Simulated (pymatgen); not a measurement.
# How thermal motion changes the powder pattern of CaZn

CaZn in the orthorhombic space group Cmcm, a = 4.203 Å, b = 11.201 Å and c = 4.450 Å (computed by DFT). The lines were computed for Cu Kα₁ radiation (1.5406 Å) by kinematic theory, once with the atoms at rest and then with B factors that average 1.67 Å², 3.33 Å² and 6.66 Å². Each pattern is scaled to its strongest line; the right panel compares each line with its height for atoms at rest, relative to the line at the lowest angle.

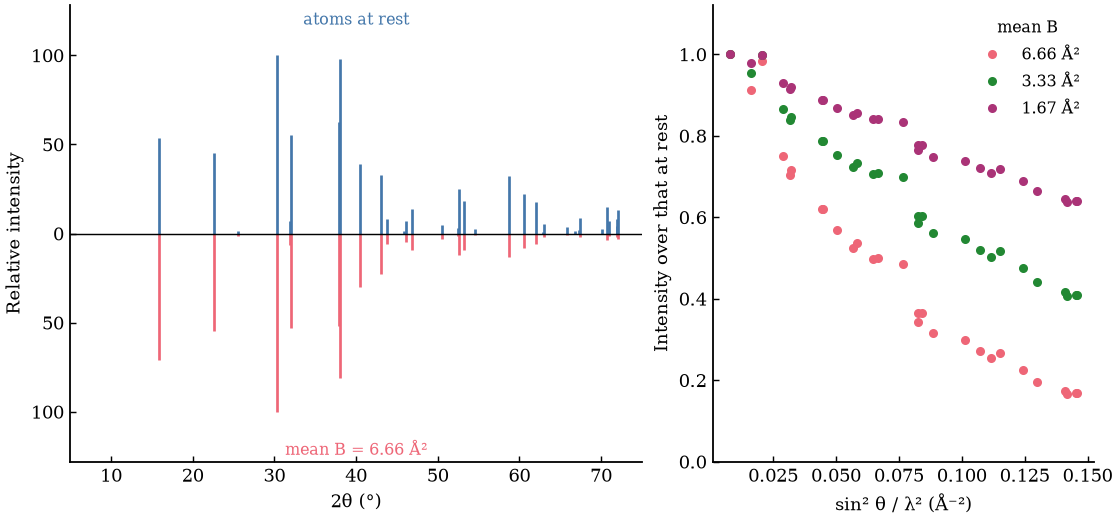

Thermal motion leaves every line where it is and weakens it by exp(−2B sin² θ/λ²), the more the higher the angle. (133) at 72.03°, the line at the highest angle that all runs share, keeps 17 % of its intensity when B averages 6.66 Å², measured against (020) at 15.81°. The formula with that mean B gives 16 %. The structure is taken as given: this run doesn't tell whether it is the form that the compound takes at room conditions.

What the underlying runs cost (pymatgen, X-ray powder pattern, CaZn): 4 runs, 1.9 to 2.1 s each, on 1 thread of AMD EPYC 9R14 (Zen 4), shared host.
